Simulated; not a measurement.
# Bi_P in AgP₂: formation energy and charge states

Bi on a P site (Bi_P) in AgP₂ (P2₁/c), in a supercell of 48 atoms. The energies are PBEsol results of an electronic-structure code. Formation energies are given with chemical potentials of the pure elements. For P that is the P-rich limit. Other conditions shift all charge states alike, by an amount that depends on the compounds of Bi too. Each straight piece belongs to one charge state, whose charge is the slope; dots mark the transition levels.

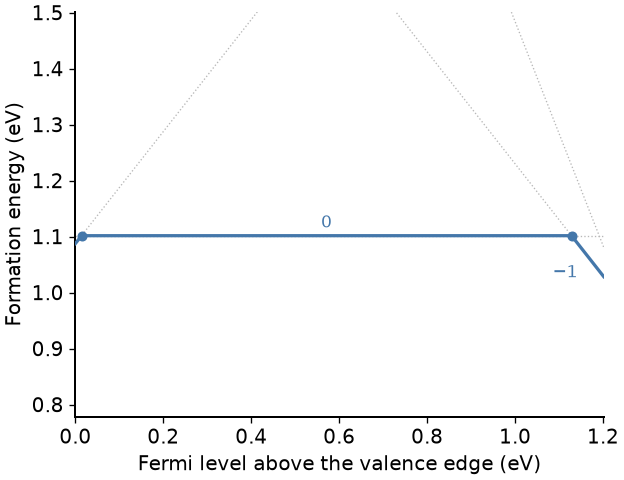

## Read from the plot

1. Which charge state is the lowest with the Fermi level 1.0 eV above the valence edge, and what does the defect cost there?
2. Where is the level ε(+1/0)?
3. Does it act as a donor or an acceptor when the Fermi level is in the middle of the gap?

## Answers

1. 0, at 1.10 eV.
2. 0.01 eV above the valence edge, which is 1.19 eV below the conduction edge.
3. Neither: it is neutral there.

Levels within about 0.2 eV of a band edge can't be told from shallow ones in a cell of 48 atoms. Charge states from +1 to −2 were run. Charged states carry corrections for the periodic images and the potential's zero, of up to 0.33 eV. The gap of 1.20 eV is that of PBEsol, which is as a rule too small; with a hybrid functional levels can move by several tenths of an eV too. The chemical potential of Bi is that of the pure element; where a compound with the host's elements holds it more firmly, the true limit is lower, which raises all these energies alike and leaves the levels alone. Whether AgP₂ takes this structure at room conditions isn't tested here.

Values given without a source come from calculations.

Measured cost of this study's runs, whether or not they are used above, all on 4 threads of AMD EPYC 9R45 (Zen 5), shared host:

| run | level | formula | atoms | charge | k-mesh | cutoff | runs | wall time |
| --- | --- | --- | --- | --- | --- | --- | --- | --- |
| cell relaxation | PBEsol | AgP2 | 12 | 0 | 5×6×4 | 420 eV | 1 | 20 s |
| DFPT phonons | PBEsol | AgP2 | 12 | 0 | 4×5×4 | 420 eV | 1 | 3.5 min |
| relaxation of atoms | PBEsol | Ag16BiP31 | 48 | -2 to 0 | 1×1×1 | 420 eV | 2 | 20 to 49 s each |
| relaxation of atoms | PBEsol, spin-polarised | Ag16BiP31 | 48 | -1 to +1 | 1×1×1 | 420 eV | 4 | 39 to 60 s each |
| relaxation of atoms | PBEsol | AgP2 | 48 | 0 | 1×1×1 | 420 eV | 1 | 13 s |
| SCF, from a saved state | PBEsol | Ag16BiP31 | 48 | -2 to 0 | 1×1×1 | 420 eV | 2 | 2.7 to 2.8 s each |
| SCF and fields at the nuclei, from a saved state | PBEsol, spin-polarised | Ag16BiP31 | 48 | -1 to +1 | 1×1×1 | 420 eV | 4 | 8.9 to 9.5 s each |
| SCF | PBEsol | AgP2 | 48 | 0 | 1×1×1 | 420 eV | 1 | 4.3 s |
| place-levels (post-processing) | PBEsol | Ag16BiP31 | 48 | 0 | – | – | 1 | 0.33 s |

Each time is that of one step. Some steps read the files of earlier runs, which need not all be listed here.
